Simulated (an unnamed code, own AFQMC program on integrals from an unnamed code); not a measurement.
# CHSi (quartet): AFQMC on the coupled-cluster ladder at angle Si1–C2–H3 = 180.0°, cc-pVDZ

How near does AFQMC come to the top of the ladder for CHSi (quartet)?

Computed with the unnamed code, Gaussian basis, and an in-house AFQMC program on its integrals; all values are calculated. Level: cc-pVDZ, frozen cores.

The runs, in order: PBE (unrestricted); r2SCAN (unrestricted); PBE0 (unrestricted); B3LYP (unrestricted); wB97M-V (unrestricted); B2PLYP (unrestricted); CCSD(T) on UHF; CCSDT(Q) on UHF; Phaseless AFQMC, CISD trial on UHF; Phaseless AFQMC, single-determinant trial on UHF; Free-projection AFQMC, CISD trial on UHF; Phaseless AFQMC, CISD trial on UHF; Phaseless AFQMC, CISD trial on UHF.

7 further runs of the same task are left out: 7 that didn't finish.

## (1) What is computed

The geometry derives from a PBE0/def2-TZVP stationary point (not a proven minimum). One angle is set to the value named; bond lengths are kept.

3 atoms, charge 0, spin multiplicity 4.

Atoms are counted from 1 here; the program's logs count them from 0.

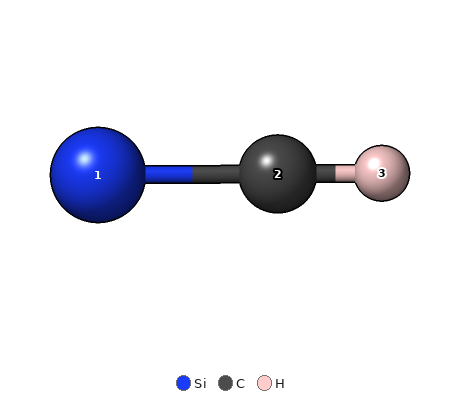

The structure; silicon blue, carbon dark grey, hydrogen pink; atoms are numbered from 1 in the order of the file.

## (2) PBE (unrestricted)

Contents of in.yaml:

```yaml
crystal:
  periodic: [false, false, false]
  atoms:
    - {symbol: Si, position_ang: [0.000000, 0.000000, 1.626937]}
    - {symbol: C, position_ang: [0.000000, 0.000000, -0.265589]}
    - {symbol: H, position_ang: [0.000000, 0.000000, -1.361348]}
basis:
  gaussian: {orbitals: cc-pVDZ}
magnetization: {spin_polarized: true, initial_magnetization: 3}
hamiltonian: {xc: {name: PBE}}
output: {orbitals: {seedname: orbitals}}
```

Run with:

```bash
> dft run in.yaml --threads 1 --pin off --events-out ev --progress --plain --max-ram 1382MiB
```

Output:

```text
Functional definition: PBE
  name "PBE"
  cite "Perdew, Burke & Ernzerhof, Phys. Rev. Lett. 77, 3865 (1996) doi:10.1103/PhysRevLett.77.3865"
  parent pbe
  parameter kappa = 0.804
  parameter beta = 0.06672455060314922
  exchange = pbe_x(kappa = kappa, mu = beta*pi^2/3)
  correlation = pbe_c(beta = beta)
362 factors; integrals over basis functions are off by at most 7.5e-4 eV
mean field evaluation 1: about -8916.8153 eV, gradient 1.8e1 eV
mean field evaluation 2: about -8911.0061 eV, gradient 3.2e1 eV
mean field evaluation 4: about -8918.9014 eV, gradient 2.2e0 eV
mean field evaluation 8: about -8918.9469 eV, gradient 8.9e-2 eV
mean field evaluation 16: about -8916.3308 eV, gradient 9.1e0 eV
mean field evaluation 32: about -8917.1766 eV, gradient 1.4e0 eV
mean field evaluation 64: about -8918.9470 eV, gradient 7.6e-5 eV
mean field -8918.94696306 eV, -327.7652554130 hartree, gradient 7.6e-5 eV, S^2 3.764950; 10 other end points of the search recorded, 0 dependent functions left out
reference -8918.94698877 eV, -327.7652563579 hartree; 12, 9 occupied and 25, 28 virtual orbitals, 362 factors
Total energy: -8918.94698877 eV, -327.7652563579 hartree
```

Run time: 2.6 s. Hardware: 1 thread of Arm Neoverse V2, shared host.

From the report: ⟨S²⟩ of the determinant 3.765 (pure quartet: 3.75).

## (3) r2SCAN (unrestricted)

Changes to in.yaml since step 2:

```diff
@@ -9,3 +9,2 @@
 magnetization: {spin_polarized: true, initial_magnetization: 3}
-hamiltonian: {xc: {name: PBE}}
-output: {orbitals: {seedname: orbitals}}
+hamiltonian: {xc: {name: r2SCAN}}
```

Same command.

Output:

```text
Functional definition: r2SCAN
  name "r2SCAN"
  cite "Furness, Kaplan, Ning, Perdew & Sun, J. Phys. Chem. Lett. 11, 8208 (2020) doi:10.1021/acs.jpclett.0c02405"
  cite "Furness, Kaplan, Ning, Perdew & Sun, J. Phys. Chem. Lett. 11, 9248 (2020) doi:10.1021/acs.jpclett.0c03077"
  parent r2scan
  parameter k0 = 0.174
  parameter k1 = 0.065
  parameter a1 = 4.9479
  exchange = r2scan_x(k0 = k0, k1 = k1, a1 = a1)
  correlation = r2scan_c
362 factors; integrals over basis functions are off by at most 7.5e-4 eV
mean field evaluation 1: about -8921.4990 eV, gradient 1.6e1 eV
mean field evaluation 2: about -8918.9921 eV, gradient 2.3e1 eV
mean field evaluation 4: about -8923.1045 eV, gradient 6.3e-1 eV
mean field evaluation 8: about -8923.1064 eV, gradient 9.4e-3 eV
mean field evaluation 16: about -8923.1064 eV, gradient 4.2e-5 eV
mean field evaluation 32: about -8920.8745 eV, gradient 1.5e0 eV
mean field -8923.10641259 eV, -327.9181123638 hartree, gradient 4.2e-5 eV, S^2 3.779915; 7 other end points of the search recorded, 0 dependent functions left out
reference -8923.10642121 eV, -327.9181126806 hartree; 12, 9 occupied and 25, 28 virtual orbitals, 362 factors
Total energy: -8923.10642121 eV, -327.9181126806 hartree
```

It took 3.6 s on 1 thread of Arm Neoverse V2, shared host.

From the report: ⟨S²⟩ of the determinant 3.780 (pure quartet: 3.75).

## (4) PBE0 (unrestricted)

Changes to in.yaml since step 3:

```diff
@@ -9,2 +9,3 @@
 magnetization: {spin_polarized: true, initial_magnetization: 3}
-hamiltonian: {xc: {name: r2SCAN}}
+hamiltonian: {xc: {name: PBE0}}
+output: {orbitals: {seedname: orbitals}}
```

Launched as before.

Output:

```text
Functional definition: PBE0
  name "PBE0"
  cite "Adamo & Barone, J. Chem. Phys. 110, 6158 (1999) doi:10.1063/1.478522"
  cite "Perdew, Burke & Ernzerhof, Phys. Rev. Lett. 77, 3865 (1996) doi:10.1103/PhysRevLett.77.3865"
  parent pbe
  parameter a = 0.25
  parameter kappa = 0.804
  parameter beta = 0.06672455060314922
  exchange = (1 - a)*pbe_x(kappa = kappa, mu = beta*pi^2/3) + a*exact_x
  correlation = pbe_c(beta = beta)
362 factors; integrals over basis functions are off by at most 7.5e-4 eV
mean field evaluation 1: about -8918.7128 eV, gradient 1.3e1 eV
mean field evaluation 2: about -8918.3700 eV, gradient 1.5e1 eV
mean field evaluation 4: about -8919.8281 eV, gradient 3.1e-1 eV
mean field evaluation 8: about -8919.8821 eV, gradient 2.4e-2 eV
mean field evaluation 16: about -8918.5846 eV, gradient 5.1e0 eV
mean field -8919.88208592 eV, -327.7996205443 hartree, gradient 8.3e-5 eV, S^2 3.770212; 1 other end points of the search recorded, 0 dependent functions left out
reference -8919.88210570 eV, -327.7996212713 hartree; 12, 9 occupied and 25, 28 virtual orbitals, 362 factors
Total energy: -8919.88210570 eV, -327.7996212713 hartree
```

Wall time 0.81 s (1 thread of Arm Neoverse V2, shared host).

From the report: ⟨S²⟩ of the determinant 3.770 (pure quartet: 3.75).

## (5) B3LYP (unrestricted)

Changes to in.yaml since step 4:

```diff
@@ -9,3 +9,2 @@
 magnetization: {spin_polarized: true, initial_magnetization: 3}
-hamiltonian: {xc: {name: PBE0}}
-output: {orbitals: {seedname: orbitals}}
+hamiltonian: {xc: {name: B3LYP}}
```

The command is unchanged.

Output:

```text
Functional definition: B3LYP
  name "B3LYP"
  cite "Stephens, Devlin, Chabalowski & Frisch, J. Phys. Chem. 98, 11623 (1994) doi:10.1021/j100096a001"
  cite "Becke, Phys. Rev. A 38, 3098 (1988) doi:10.1103/PhysRevA.38.3098"
  cite "Lee, Yang & Parr, Phys. Rev. B 37, 785 (1988) doi:10.1103/PhysRevB.37.785"
  cite "Vosko, Wilk & Nusair, Can. J. Phys. 58, 1200 (1980) doi:10.1139/p80-159"
  parameter a0 = 0.2
  parameter ax = 0.72
  parameter ac = 0.81
  exchange = (1 - a0 - ax)*slater_x + ax*b88_x + a0*exact_x
  correlation = (1 - ac)*vwn_rpa_c + ac*lyp_c
362 factors; integrals over basis functions are off by at most 7.5e-4 eV
mean field evaluation 1: about -8923.4969 eV, gradient 1.5e1 eV
mean field evaluation 2: about -8922.3786 eV, gradient 1.9e1 eV
mean field evaluation 4: about -8924.9650 eV, gradient 3.7e-1 eV
mean field evaluation 8: about -8925.0085 eV, gradient 2.3e-2 eV
mean field evaluation 16: about -8925.0085 eV, gradient 3.7e-5 eV
mean field -8925.00849606 eV, -327.9880126420 hartree, gradient 3.7e-5 eV, S^2 3.764742; 1 other end points of the search recorded, 0 dependent functions left out
reference -8925.00866513 eV, -327.9880188553 hartree; 12, 9 occupied and 25, 28 virtual orbitals, 362 factors
Total energy: -8925.00866513 eV, -327.9880188553 hartree
```

It took 0.99 s on 1 thread of Arm Neoverse V2, shared host.

From the report: ⟨S²⟩ of the determinant 3.765 (pure quartet: 3.75).

## (6) wB97M-V (unrestricted)

Changes to in.yaml since step 5:

```diff
@@ -9,2 +9,3 @@
 magnetization: {spin_polarized: true, initial_magnetization: 3}
-hamiltonian: {xc: {name: B3LYP}}
+hamiltonian: {xc: {name: wB97M-V}}
+output: {orbitals: {seedname: orbitals}}
```

Launched as before.

Output:

```text
Functional definition: wB97M-V
  name "wB97M-V"
  cite "Mardirossian & Head-Gordon, J. Chem. Phys. 144, 214110 (2016) doi:10.1063/1.4952647"
  cite "Becke, J. Chem. Phys. 107, 8554 (1997) doi:10.1063/1.475007"
  cite "Vydrov & Van Voorhis, J. Chem. Phys. 133, 244103 (2010) doi:10.1063/1.3521275"
  # Of w^i u^j: cxij and so on, Table III.
  parameter omega = 0.3/bohr
  parameter cx = 0.15
  parameter cx01 = 1.007
  parameter cx10 = 0.259
  parameter css00 = 0.443
  parameter css04 = -1.437
  parameter css10 = -4.535
  parameter css20 = -3.390
  parameter css43 = 4.278
  parameter cos00 = 1.000
  parameter cos10 = 1.358
  parameter cos20 = 2.924
  parameter cos21 = -8.812
  parameter cos60 = -1.390
  parameter cos61 = 9.142
  parameter b = 6.0
  parameter c = 0.01
  gx(w, u) = 1 - cx + cx01*u + cx10*w
  gss(w, u) = css00 + css04*u^4 + css10*w + css20*w^2 + css43*w^4*u^3
  gos(w, u) = cos00 + cos10*w + (cos20 + cos21*u)*w^2 + (cos60 + cos61*u)*w^6
  exchange = spin_sum(e_x_unif_sr(omega)*gx(b97_w, b97_u_x)) + cx*exact_x_sr(omega) + exact_x_lr(omega)
  correlation = spin_sum(e_c_pw_mod_same_spin*gss(b97_w, b97_u_same))
      + integral(e_c_pw_mod_opposite_spin*gos(b97_w_opposite, b97_u_opposite)) + vv10(b, c)
362 factors; integrals over basis functions are off by at most 7.5e-4 eV
122 factors; integrals over basis functions are off by at most 2.5e-5 eV
mean field evaluation 1: about -8922.8409 eV, gradient 9.4e0 eV
mean field evaluation 2: about -8923.2049 eV, gradient 5.6e0 eV
mean field evaluation 4: about -8923.4038 eV, gradient 1.6e-1 eV
mean field evaluation 8: about -8923.4373 eV, gradient 2.4e-2 eV
mean field evaluation 16: about -8923.4373 eV, gradient 6.5e-5 eV
mean field -8923.43729219 eV, -327.9302719649 hartree, gradient 6.5e-5 eV, S^2 3.758566; 0 other end points of the search recorded, 0 dependent functions left out
reference -8923.43731986 eV, -327.9302729818 hartree; 12, 9 occupied and 25, 28 virtual orbitals, 362 factors
Total energy: -8923.43731986 eV, -327.9302729818 hartree
```

It took 3.1 s on 1 thread of Arm Neoverse V2, shared host.

From the report: ⟨S²⟩ of the determinant 3.759 (pure quartet: 3.75).

## (7) B2PLYP (unrestricted)

Changes to in.yaml since step 6:

```diff
@@ -9,3 +9,3 @@
 magnetization: {spin_polarized: true, initial_magnetization: 3}
-hamiltonian: {xc: {name: wB97M-V}}
-output: {orbitals: {seedname: orbitals}}
+hamiltonian: {xc: {name: B2PLYP}}
+correlation: {electrons: outside_noble_gas}
```

The command is unchanged.

Output:

```text
Functional definition: B2PLYP
  name "B2PLYP"
  cite "Grimme, J. Chem. Phys. 124, 034108 (2006) doi:10.1063/1.2148954"
  cite "Becke, Phys. Rev. A 38, 3098 (1988) doi:10.1103/PhysRevA.38.3098"
  cite "Lee, Yang & Parr, Phys. Rev. B 37, 785 (1988) doi:10.1103/PhysRevB.37.785"
  parameter a = 0.53
  parameter c = 0.27
  exchange = (1 - a)*b88_x + a*exact_x
  correlation = (1 - c)*lyp_c + c*(mp2_os + mp2_ss)
362 factors; integrals over basis functions are off by at most 7.5e-4 eV
mean field evaluation 1: about -8917.8342 eV, gradient 1.0e1 eV
mean field evaluation 2: about -8917.8636 eV, gradient 1.0e1 eV
mean field evaluation 4: about -8918.5469 eV, gradient 1.1e0 eV
mean field evaluation 8: about -8918.5624 eV, gradient 2.2e-2 eV
mean field evaluation 16: about -8918.5625 eV, gradient 1.1e-5 eV
mean field -8918.56245033 eV, -327.7511248307 hartree, gradient 2.8e-6 eV, S^2 3.776208; 2 other end points of the search recorded, 0 dependent functions left out
6 core orbitals not correlated: weight in the atoms' cores, before any rotation towards them, 1.000 or more for the frozen orbitals, at most 0.000 for the correlated occupied ones
reference -8918.56255990 eV, -327.7511288577 hartree; 6, 3 occupied and 25, 28 virtual orbitals, 362 factors
second order -4.87371105 eV of doubles, -0.00000000 eV of singles
Total energy: -8919.87846189 eV, -327.7994873636 hartree
```

Run time: 0.99 s. Hardware: 1 thread of Arm Neoverse V2, shared host.

From the report: ⟨S²⟩ of the determinant 3.776 (pure quartet: 3.75).

## (8) CCSD(T) on UHF

Changes to in.yaml since step 7:

```diff
@@ -9,3 +9,2 @@
 magnetization: {spin_polarized: true, initial_magnetization: 3}
-hamiltonian: {xc: {name: B2PLYP}}
-correlation: {electrons: outside_noble_gas}
+correlation: {method: ccsd_t, electrons: outside_noble_gas, hamiltonian_folder: ham}
```

Same command.

Output:

```text
Functional definition: HF
  name "HF"
  cite "Fock, Z. Phys. 61, 126 (1930) doi:10.1007/BF01340294"
  parent pbe
  exchange = exact_x
  correlation = 0
362 factors; integrals over basis functions are off by at most 7.5e-4 eV
mean field evaluation 1: about -8903.1702 eV, gradient 8.4e0 eV
mean field evaluation 2: about -8903.1723 eV, gradient 8.4e0 eV
mean field evaluation 4: about -8903.9667 eV, gradient 1.1e0 eV
mean field evaluation 8: about -8903.9929 eV, gradient 2.7e-3 eV
mean field evaluation 16: about -8903.9890 eV, gradient 2.1e-1 eV
mean field evaluation 32: about -8903.9859 eV, gradient 2.9e-1 eV
mean field evaluation 64: about -8901.7319 eV, gradient 1.7e-1 eV
mean field evaluation 96: about -8901.9964 eV, gradient 7.8e-3 eV
mean field evaluation 128: about -8901.3690 eV, gradient 1.2e0 eV
mean field evaluation 160: about -8900.5125 eV, gradient 2.7e0 eV
mean field -8903.99291813 eV, -327.2157043981 hartree, gradient 1.8e-6 eV, S^2 3.808685; 8 other end points of the search recorded, 0 dependent functions left out
determinant -8903.99291813 eV, -327.2157043981 hartree, with singles and doubles -8908.76696942 eV, -327.3911475469 hartree
determinant -8901.99642693 eV, -327.1423346998 hartree, with singles and doubles -8906.82410199 eV, -327.3197484857 hartree
determinant -8901.73309243 eV, -327.1326573355 hartree, with singles and doubles -8906.81306970 eV, -327.3193430569 hartree
determinant -8901.36654339 eV, -327.1191869065 hartree, with singles and doubles -8906.89226436 eV, -327.3222534068 hartree
determinant -8900.79282859 eV, -327.0981032765 hartree, with singles and doubles -8906.04903976 eV, -327.2912654744 hartree
6 core orbitals not correlated: weight in the atoms' cores, before any rotation towards them, 1.000 or more for the frozen orbitals, at most 0.000 for the correlated occupied ones
reference -8903.99291813 eV, -327.2157043981 hartree; 6, 3 occupied and 25, 28 virtual orbitals, 362 factors
second order -3.79478428 eV of doubles, -0.00000000 eV of singles
cycle   1  -4.77385356 eV  change    2.0e-4 eV  update   7.0e-4
cycle   2  -4.77377649 eV  change    7.7e-5 eV  update   4.7e-4
cycle   3  -4.77377441 eV  change    2.1e-6 eV  update   1.5e-4
cycle   4  -4.77383109 eV  change   -5.7e-5 eV  update   7.1e-5
cycle   5  -4.77391814 eV  change   -8.7e-5 eV  update   2.0e-5
cycle   6  -4.77394392 eV  change   -2.6e-5 eV  update   6.1e-6
cycle   7  -4.77394729 eV  change   -3.4e-6 eV  update   3.0e-6
perturbative correction -0.12744832 eV, -0.0046836394 hartree
Total energy: -8908.89431374 eV, -327.3958273646 hartree
```

Run time: 1.2 s. Hardware: 1 thread of Arm Neoverse V2, shared host.

From the report: ⟨S²⟩ of the determinant 3.809 (pure quartet: 3.75); correlation -4.9014 eV; T1 0.022; largest double amplitude 0.07.

This run also writes the integrals to the folder ham.

## (9) CCSDT(Q) on UHF

Changes to in.yaml since step 8:

```diff
@@ -9,2 +9,2 @@
 magnetization: {spin_polarized: true, initial_magnetization: 3}
-correlation: {method: ccsd_t, electrons: outside_noble_gas, hamiltonian_folder: ham}
+correlation: {method: ccsdt_q, electrons: outside_noble_gas}
```

Launched as before.

Output:

```text
Functional definition: HF
  name "HF"
  cite "Fock, Z. Phys. 61, 126 (1930) doi:10.1007/BF01340294"
  parent pbe
  exchange = exact_x
  correlation = 0
665 factors; integrals over basis functions are off by at most 1.5e-7 eV
mean field evaluation 1: about -8903.1701 eV, gradient 8.4e0 eV
mean field evaluation 2: about -8903.1723 eV, gradient 8.4e0 eV
mean field evaluation 4: about -8903.9668 eV, gradient 1.1e0 eV
mean field evaluation 8: about -8903.9930 eV, gradient 2.7e-3 eV
mean field evaluation 16: about -8903.9889 eV, gradient 2.1e-1 eV
mean field evaluation 32: about -8903.9859 eV, gradient 2.9e-1 eV
mean field evaluation 64: about -8901.7320 eV, gradient 1.7e-1 eV
mean field evaluation 96: about -8901.9965 eV, gradient 7.8e-3 eV
mean field evaluation 128: about -8901.3690 eV, gradient 1.2e0 eV
mean field evaluation 160: about -8900.5125 eV, gradient 2.7e0 eV
mean field -8903.99295526 eV, -327.2157057628 hartree, gradient 1.9e-6 eV, S^2 3.808685; 8 other end points of the search recorded, 0 dependent functions left out
determinant -8903.99295526 eV, -327.2157057628 hartree, with singles and doubles -8908.76701193 eV, -327.3911491091 hartree
determinant -8901.99647160 eV, -327.1423363413 hartree, with singles and doubles -8906.82413010 eV, -327.3197495189 hartree
determinant -8901.73313270 eV, -327.1326588152 hartree, with singles and doubles -8906.81309707 eV, -327.3193440626 hartree
determinant -8901.36657737 eV, -327.1191881553 hartree, with singles and doubles -8906.89229188 eV, -327.3222544180 hartree
determinant -8900.79287568 eV, -327.0981050072 hartree, with singles and doubles -8906.04908337 eV, -327.2912670770 hartree
6 core orbitals not correlated: weight in the atoms' cores, before any rotation towards them, 1.000 or more for the frozen orbitals, at most 0.000 for the correlated occupied ones
reference -8903.99295526 eV, -327.2157057628 hartree; 6, 3 occupied and 25, 28 virtual orbitals, 665 factors
second order -3.79479684 eV of doubles, -0.00000000 eV of singles
cycle   1  -4.44871566 eV  change   -6.5e-1 eV  update   7.7e-2
cycle   2  -4.86607778 eV  change   -4.2e-1 eV  update   3.8e-2
cycle   3  -4.92379547 eV  change   -5.8e-2 eV  update   1.7e-2
cycle   4  -4.92710155 eV  change   -3.3e-3 eV  update   8.3e-3
cycle   5  -4.93175486 eV  change   -4.7e-3 eV  update   3.5e-3
cycle   6  -4.93244264 eV  change   -6.9e-4 eV  update   1.8e-3
cycle   7  -4.93264522 eV  change   -2.0e-4 eV  update   9.3e-4
cycle   8  -4.93339385 eV  change   -7.5e-4 eV  update   4.9e-4
cycle   9  -4.93336877 eV  change    2.5e-5 eV  update   2.5e-4
cycle  10  -4.93320774 eV  change    1.6e-4 eV  update   1.1e-4
cycle  11  -4.93324829 eV  change   -4.1e-5 eV  update   5.3e-5
cycle  12  -4.93327943 eV  change   -3.1e-5 eV  update   2.7e-5
cycle  13  -4.93331497 eV  change   -3.6e-5 eV  update   1.3e-5
cycle  14  -4.93331675 eV  change   -1.8e-6 eV  update   6.3e-6
cycle  15  -4.93330900 eV  change    7.7e-6 eV  update   3.2e-6
cycle  16  -4.93330707 eV  change    1.9e-6 eV  update   1.4e-6
cycle  17  -4.93330736 eV  change   -2.9e-7 eV  update   7.5e-7
cycle  18  -4.93330809 eV  change   -7.3e-7 eV  update   4.0e-7
perturbative correction -0.00775335 eV, -0.0002849303 hartree
Total energy: -8908.93401670 eV, -327.3972864214 hartree
```

Run time: 6.5 s. Hardware: 1 thread of Arm Neoverse V2, shared host.

From the report: ⟨S²⟩ of the determinant 3.809 (pure quartet: 3.75); correlation -4.9411 eV; T1 0.023; largest double amplitude 0.07.

## (10) Phaseless AFQMC, CISD trial on UHF

It reads the integrals that the CCSD(T) run on this determinant wrote.

Run with:

```bash
> afqmc ham --method phaseless --trial cisd --walkers 60 --populations 1 --least-time 40 --time-step 0.005 --steps-per-block 50 --equilibration-blocks 28 --max-blocks 300 --target-error 0.00036 --factor-cut 1e-05 --start spin_pure --seed 5577 --release-times 0.24,0.51,0.99,1.62,2.4 --release-step 0.03 --release-every 4 --taylor-order 6
```

Output:

```text
orbitals 31  electrons 6 3  factors 224 of 362
reference energy -327.21570440 Eh
CCSD correlation -0.17543924 Eh in 12 cycles, weight of the determinant in the CISD state 0.8877
energy of the start -327.389776 Eh
 block  time / (1/Eh)  mean weight  energy / Eh
     1     0.250  1.0013  -327.388564
     2     0.500  0.9991  -327.389084
     3     0.750  1.0001  -327.392094
     4     1.000  1.0000  -327.392798
     5     1.250  0.9986  -327.393274
     6     1.500  1.0012  -327.395485
     7     1.750  1.0010  -327.394538
     8     2.000  0.9998  -327.392852
     9     2.250  0.9992  -327.395039
    10     2.500  0.9996  -327.397354
    13     3.250  0.9982  -327.395544
    17     4.250  0.9997  -327.407347
    21     5.250  0.9999  -327.395194
    25     6.250  1.0001  -327.394803
    29     7.250  1.0001  -327.395946
    33     8.250  1.0009  -327.396547
    37     9.250  1.0015  -327.396588
    41    10.250  1.0007  -327.392539
    45    11.250  1.0021  -327.398540
    49    12.250  0.9991  -327.397019
    53    13.250  0.9989  -327.396294
    57    14.250  0.9987  -327.406181
    61    15.250  1.0008  -327.397833
    65    16.250  0.9988  -327.393348
    69    17.250  0.9987  -327.395615
    73    18.250  0.9987  -327.391670
    77    19.250  0.9994  -327.394403
    81    20.250  0.9997  -327.397795
    85    21.250  0.9986  -327.392660
    89    22.250  0.9999  -327.398630
    93    23.250  1.0011  -327.401396
    97    24.250  0.9985  -327.394248
   101    25.250  0.9990  -327.396502
   105    26.250  0.9981  -327.397285
   109    27.250  1.0013  -327.401463
   113    28.250  1.0004  -327.394274
   117    29.250  0.9996  -327.398362
   121    30.250  1.0004  -327.393158
   125    31.250  0.9831  -327.393538
   129    32.250  1.0015  -327.393809
   133    33.250  1.0006  -327.395864
   137    34.250  1.0010  -327.400394
   141    35.250  0.9996  -327.394016
   145    36.250  0.9999  -327.399455
   149    37.250  1.0023  -327.395454
   153    38.250  1.0000  -327.396403
   157    39.250  1.0013  -327.395209
   161    40.250  1.0008  -327.398726
   165    41.250  1.0005  -327.397242
   169    42.250  0.9987  -327.398583
   173    43.250  1.0018  -327.400429
   177    44.250  1.0018  -327.400342
   181    45.250  0.9988  -327.394204
   185    46.250  0.9990  -327.396178
blocks merged  error / Eh  count
     1  0.000212  160
     2  0.000242  80
     4  0.000281  40
     8  0.000296  20
    16  0.000340  10
released: time / (1/Eh)  energy / Eh  error  mean overlap
  0.24  -327.397764  0.000391  0.9766
  0.51  -327.397410  0.000415  0.9847
  0.99  -327.397005  0.000399  0.9874
  1.62  -327.396671  0.000481  1.0175
  2.40  -327.397686  0.000535  1.0014
energy -327.396832 +/- 0.000296 Eh
```

Energy -8908.9216 ± 0.0081 eV. Caveats: constraint bias not in the error.

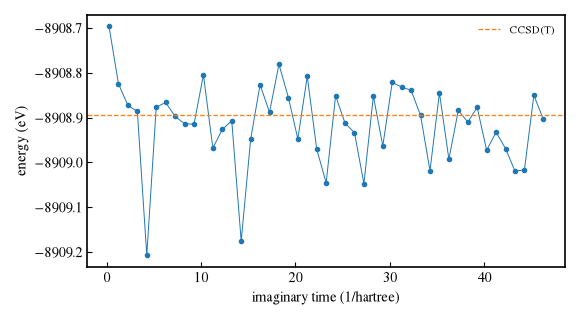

Block energies along the walk.

[end of part 1 of 2]
